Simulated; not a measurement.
Single-point calculation of ZrRuP

The run: single-point calculation of ZrRuP (P-62m, 9 atoms in the cell). Method and program: DFT LDA, scalar-relativistic, plane waves, PAW, no spin polarisation.

The structure derives from a Materials Project entry. Figures and captions count atoms from 1; the log counts them from 0 in places.

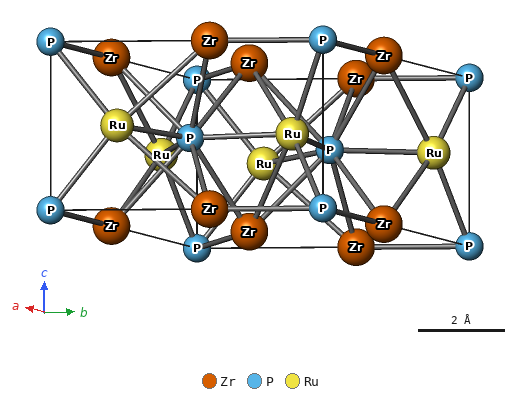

Figure 1. The input geometry (ball-and-stick view of the cell of the calculation, seen at an oblique angle).

**Input file**
```yaml
crystal:
  lattice:
    - [6.3705399915, 0.0, 0.0]
    - [-3.1852699957, 5.5170494685, 0.0]
    - [0.0, 0.0, 3.993]
  atoms:
    - { symbol: Zr, position: [0.4159453564, 0.4159453564, 0.0] }
    - { symbol: Zr, position: [0.5840546436, 0.0, 0.0] }
    - { symbol: Zr, position: [0.0, 0.5840546436, 0.0] }
    - { symbol: P, position: [0.6666666667, 0.3333333333, 0.5] }
    - { symbol: P, position: [0.3333333333, 0.6666666667, 0.5] }
    - { symbol: P, position: [0.0, 0.0, 0.0] }
    - { symbol: Ru, position: [0.7558037167, 0.7558037167, 0.5] }
    - { symbol: Ru, position: [0.2441962833, 0.0, 0.5] }
    - { symbol: Ru, position: [0.0, 0.2441962833, 0.5] }
basis:
  ecutwfc: 420
kpoints:
  mp_grid: { grid: [9, 9, 10] }
hamiltonian:
  xc: lda
scf:
  occupations: { method: gaussian, width: 0.15 }
output:
  forces: true
  stress: true
  eigenvalues: true
```

Run on 4 threads of Intel Xeon (Granite Rapids), 32 GiB of memory available, shared host.

Launched with:
```bash
dft run input.yaml --threads 4 --pin off --max-ram 8192MiB --backend cpu --events-out ev --progress --plain --runs-dir out
```

**The program's output**
```
Engine: dft, x86_64-unknown-linux-gnu
Pseudopotentials: kind: paw
Pseudopotential: Zr, paw, valence charge 12, recommended cutoff 420 eV (normal), Zr.paw
Pseudopotential: P, paw, valence charge 5, recommended cutoff 420 eV (normal), P.paw
Pseudopotential: Ru, paw, valence charge 16, recommended cutoff 420 eV (normal), Ru.paw
Functional definition: SPW92
  exchange = slater_x
  correlation = pw_c
Crystal: 9 atoms, lattice volume = 140.340 Å³
Basis set: ecut = 420 eV, 2785 PW (Γ)
Bands: 60, of which v1, the nominal top of the filled ones, is band 50 counted from 1 (49 counted from 0)
Symmetry: 12 space group operations
Space group: P-62m (ITA 189), of the structure as read, at distance tolerance 5.2e-5 Å
k-points: 72 of 810 (time reversal used)
Non-local potential: Zr, projectors of the file, l = 0: 3, l = 1: 2, l = 2: 2, l = 3: 2
Non-local potential: P, projectors of the file, l = 0: 2, l = 1: 2, l = 2: 2
Non-local potential: Ru, projectors of the file, l = 0: 3, l = 1: 2, l = 2: 2, l = 3: 1
PAW form: soft (Blöchl's): semilocal exchange-correlation on the pseudo side does not see the compensation charge
PAW frozen core: Zr, regenerated for the run's functional, and the local potential with it (the file was generated under x = pbe(κ = 0.804, μ = 0.2195149727645171), c = pbe(β = 0.06672455060314922))
PAW frozen core: P, regenerated for the run's functional, and the local potential with it (the file was generated under x = pbe(κ = 0.804, μ = 0.2195149727645171), c = pbe(β = 0.06672455060314922))
PAW frozen core: Ru, regenerated for the run's functional, and the local potential with it (the file was generated under x = pbe(κ = 0.804, μ = 0.2195149727645171), c = pbe(β = 0.06672455060314922))
PAW one-centre angular grid: Zr, 590 points (default); XC on 64 Gauss nodes
PAW one-centre angular grid: P, 110 points (default); XC on 64 Gauss nodes
PAW one-centre angular grid: Ru, 590 points (default); XC on 64 Gauss nodes
Initial density: superposition of atomic densities (neutral atoms: chi_scale 0, normalization atom), corrected by the library's trained network
Initial wavefunctions: pseudopotential atomic-orbital guess
Functional: x = slater, c = lda
SCF iter   1: F=—  HF=-31695.592933 eV  |F-HF|=—  |Δ(HF+E_count)|=         —  Δρ=7.32e-3  dr2=3.18e-2  ethr=1.77e-3  ⟨swp⟩=5.6  Hψ=14746  notcnv=0
preconditioner: auto → Kerker (q_TF=auto, 2.574 Å⁻¹)  [metal: Δε(μ)=0.006 eV  Ē_g=5.930 eV  σ=0.150 eV  W_gap=0.02  n_scr=44 (ndim 8)  ℏωp=22.4 eV  f_vac=0.000  D(μ)=6.32/eV (n_scr^D=56)]
SCF iter   2: F=—  HF=-31695.589156 eV  |F-HF|=—  |Δ(HF+E_count)|=   3.78e-3  Δρ=3.97e-3  dr2=9.29e-3  ethr=3.21e-5  ⟨swp⟩=2.0  Hψ=5822  notcnv=0
SCF iter   3: F=—  HF=-31695.587115 eV  |F-HF|=—  |Δ(HF+E_count)|=   2.04e-3  Δρ=5.93e-4  dr2=6.66e-4  ethr=9.38e-6  ⟨swp⟩=2.5  Hψ=6887  notcnv=0
SCF iter   4: F=—  HF=-31695.587022 eV  |F-HF|=—  |Δ(HF+E_count)|=   9.25e-5  Δρ=1.81e-4  dr2=6.60e-5  ethr=6.73e-7  ⟨swp⟩=1.4  Hψ=4921  notcnv=0
SCF iter   5: F=—  HF=-31695.587007 eV  |F-HF|=—  |Δ(HF+E_count)|=   1.54e-5  Δρ=3.39e-5  dr2=2.66e-6  ethr=6.67e-8  ⟨swp⟩=2.3  Hψ=6030  notcnv=0
SCF iter   6: F=—  HF=-31695.587007 eV  |F-HF|=—  |Δ(HF+E_count)|=   5.21e-7  Δρ=8.64e-6  dr2=1.63e-7  ethr=2.68e-9  ⟨swp⟩=2.0  Hψ=6833  notcnv=0
SCF iter   7: F=-31695.587006 eV  HF=-31695.587006 eV  |F-HF|=3.48e-9  |Δ(HF+E_count)|=   4.19e-8  Δρ=1.88e-6  dr2=5.99e-9  ethr=1.01e-10  ⟨swp⟩=8.7  Hψ=15969  notcnv=0
SCF 1 converged in 7 iterations: F = -31695.587006 eV  dr2 = 5.99e-9
  greatest PAW one-centre occupation: 0.999 electrons in one spin orbital (limit 2), on the Ru atom at site 8 (counted from 0), in its partial waves of l = 0
```

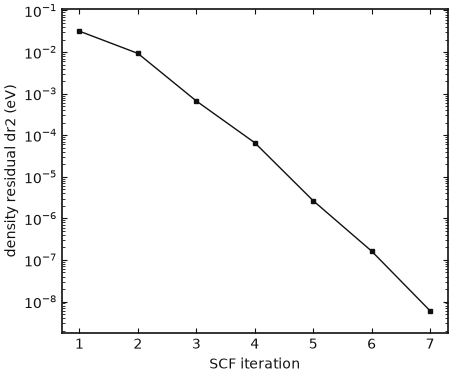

Figure 2. Convergence of the self-consistent field: density residual dr2 against the SCF iteration. The residual falls at every step.

```
SCF converged after 7 iterations
Free energy (F): -31695.587006 eV
Harris-Foulkes:  -31695.587006 eV  (|F-HF|=3.48e-9)
Internal energy: -31695.514846 eV  (E = F + TS)
E sigma→0 (E₀):  -31695.550926 eV
Entropy (-TS):   -0.072160 eV (-8.018 meV/atom)
Fermi energy:    17.148460 eV
--- Per-component energies (eV) ---
  E_band       = -482.726101
  E_kinetic    = 2773.698000
  E_local      = -7068.583522  (includes V_loc(G=0)·N_el)
  E_nonlocal   = 1399.596200
  E_hartree    = 2423.677724
  E_xc         = -1243.085891
  E_vxc        = -1483.761789  (∫ρ·V_xc dr)
  E_paw        = -20192.473555  (= ΣΔE_a)
  E_vpaw       = -951.029252  (= ΣTr[D̂ρ^β])
  E_aug_tail   = -0.000580  (compensation charges beyond the density's cutoff)
  E_ewald      = -9791.521535
  E_core_change = 3.178312  (= ΣΔE_core)
  E_smearing   = -0.072160  (= −TS)
  E_closure    = -0.000000  (closes the sum)
  Σ components = -31695.587006   (vs F -31695.587006, Δ=0.00e0)
--- Forces (eV/Å), atoms counted from 1 ---
  atom   1  Zr     0.08624098     0.14937376     0.00000000
  atom   2  Zr    -0.17248197     0.00000000    -0.00000000
  atom   3  Zr     0.08624098    -0.14937376     0.00000000
  atom   4  P     -0.00000000     0.00000000     0.00000000
  atom   5  P     -0.00000000     0.00000000     0.00000000
  atom   6  P      0.00000000    -0.00000000    -0.00000000
  atom   7  Ru    -0.14102154    -0.24425647     0.00000000
  atom   8  Ru     0.28204308    -0.00000000    -0.00000000
  atom   9  Ru    -0.14102154     0.24425647     0.00000000
  max |Σ_I F_I| component: 1.67e-16 eV/Å
--- Stress (GPa, compression-positive) ---
       -9.074664       0.000000       0.000000
       -0.000000      -9.074664      -0.000000
        0.000000      -0.000000     -18.993242
  P = ⅓ Tr σ = -12.3809 GPa (-123.809 kbar)
--- Band table (eV; the first three rows and the last of 72) ---
  k-point 0: bands = ["-55.1508", "-55.1067", "-55.1067", "-31.6656", "-31.6172", "-31.6172", "-25.5863", "-25.3466", "-25.3466", "-25.1625", "-25.1625", "-25.1249", "-25.1220", "-25.0739", "-25.0739", "-10.0647", "-9.8797", "-9.8797", "-9.8164", "-9.7481", "-9.7481", "-9.6795", "-9.5572", "-9.5572", "4.6928", "5.8340", "6.5437", "11.3238", "11.3238", "11.3312", "12.0680", "12.0680", "12.2450", "12.9722", "13.3314", "13.3314", "13.9343", "13.9343", "14.4359", "14.4359", "14.4735", "14.6896", "15.1396", "15.1396", "15.5008", "15.5008", "16.8260", "17.2301", "17.2301", "17.3948", "17.8980", "18.0347", "18.0347", "18.3819", "18.6145", "18.6145", "19.5078", "19.8879", "19.8879", "20.1483"]
  k-point 1: bands = ["-55.1508", "-55.1066", "-55.1066", "-31.6654", "-31.6168", "-31.6168", "-25.5862", "-25.3468", "-25.3468", "-25.1624", "-25.1624", "-25.1253", "-25.1219", "-25.0747", "-25.0747", "-10.0630", "-9.8783", "-9.8783", "-9.8269", "-9.7544", "-9.7544", "-9.6795", "-9.5567", "-9.5567", "4.7753", "5.8587", "6.4882", "11.3165", "11.4034", "11.4034", "12.1299", "12.1299", "12.3407", "12.8398", "13.2500", "13.2500", "13.9116", "13.9116", "14.2780", "14.3161", "14.3161", "14.7430", "15.0864", "15.0864", "15.8352", "15.8352", "16.9736", "17.1893", "17.1893", "17.2201", "17.9549", "17.9680", "17.9680", "18.5076", "18.6768", "18.6768", "19.1471", "19.6912", "19.7446", "19.7446"]
  k-point 2: bands = ["-55.1507", "-55.1066", "-55.1066", "-31.6650", "-31.6158", "-31.6158", "-25.5860", "-25.3475", "-25.3475", "-25.1622", "-25.1622", "-25.1264", "-25.1217", "-25.0768", "-25.0768", "-10.0584", "-9.8746", "-9.8746", "-9.8541", "-9.7707", "-9.7707", "-9.6794", "-9.5555", "-9.5555", "5.0047", "5.9223", "6.3496", "11.2798", "11.6169", "11.6169", "12.2780", "12.2780", "12.4105", "12.5882", "13.0221", "13.0221", "13.9753", "13.9753", "14.0536", "14.0918", "14.0918", "14.8179", "15.2054", "15.2054", "16.2100", "16.2100", "16.9107", "17.1029", "17.1029", "17.1557", "17.8353", "17.8353", "18.0014", "18.1555", "18.8068", "18.8068", "18.8853", "19.4650", "19.4650", "20.1192"]
  k-point 71: bands = ["-55.1505", "-55.1065", "-55.1065", "-31.6383", "-31.6383", "-31.6139", "-25.5840", "-25.3478", "-25.3478", "-25.1652", "-25.1652", "-25.1333", "-25.1186", "-25.0804", "-25.0804", "-9.9047", "-9.9047", "-9.8646", "-9.8646", "-9.8210", "-9.8093", "-9.6639", "-9.6639", "-9.6225", "5.8445", "6.0623", "6.0623", "10.3927", "11.5194", "11.5194", "12.3251", "12.3251", "12.4428", "12.9628", "12.9628", "13.0029", "14.3551", "14.5724", "14.8019", "14.8239", "14.8239", "14.8315", "14.8315", "15.4129", "15.4129", "15.8060", "16.0143", "16.0143", "16.0753", "16.0753", "18.0990", "18.3065", "18.9491", "18.9491", "19.3228", "19.7718", "19.7718", "19.7803", "19.7803", "20.0277"]
```

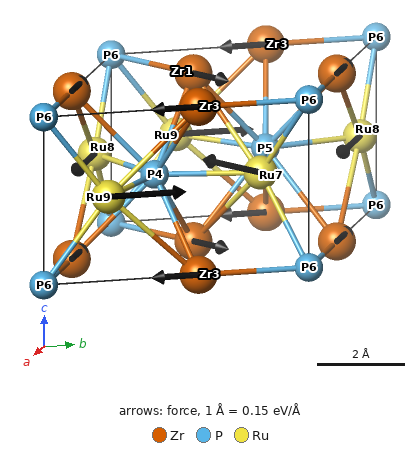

Figure 3. Forces on the atoms as black arrows (ball-and-stick view of the cell of the calculation, seen slightly off an axis; atoms are numbered from 1 in the order of the input). The largest act on all 3 Ru atoms (0.28 eV/Å); all 3 Zr atoms (0.17 eV/Å). The geometry is not a stationary point of this energy.

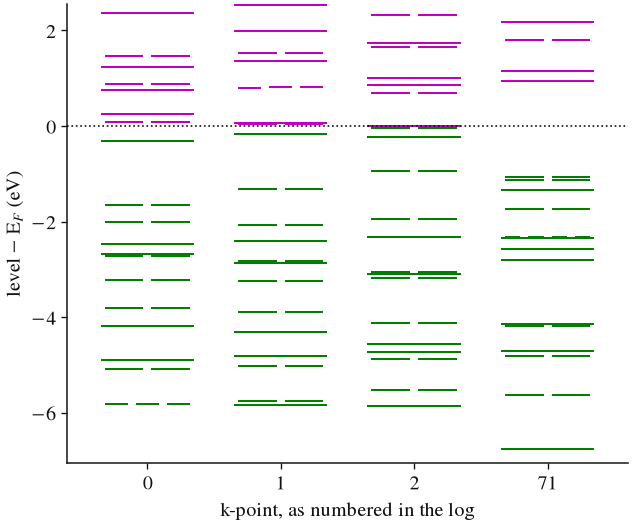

Figure 4. Kohn–Sham levels near the Fermi level (dotted) at the few k-points that the log prints; levels within 0.02 eV of each other stand side by side. The system is metallic on the full mesh.

**Results in brief**

- outcome: converged
- space group (tolerance 0.01 Å): P-62m (189)
- electrons treated: 99
- free energy: −31695.5870 eV
- Fermi energy: 17.148 eV
- gap on the k-point mesh: none (metallic)
- pressure: −12.38 GPa
- largest force (length of the vector): 0.282 eV/Å
- wall time: 5.9 s (CPU time 23 s)
- peak memory: 0.82 GiB
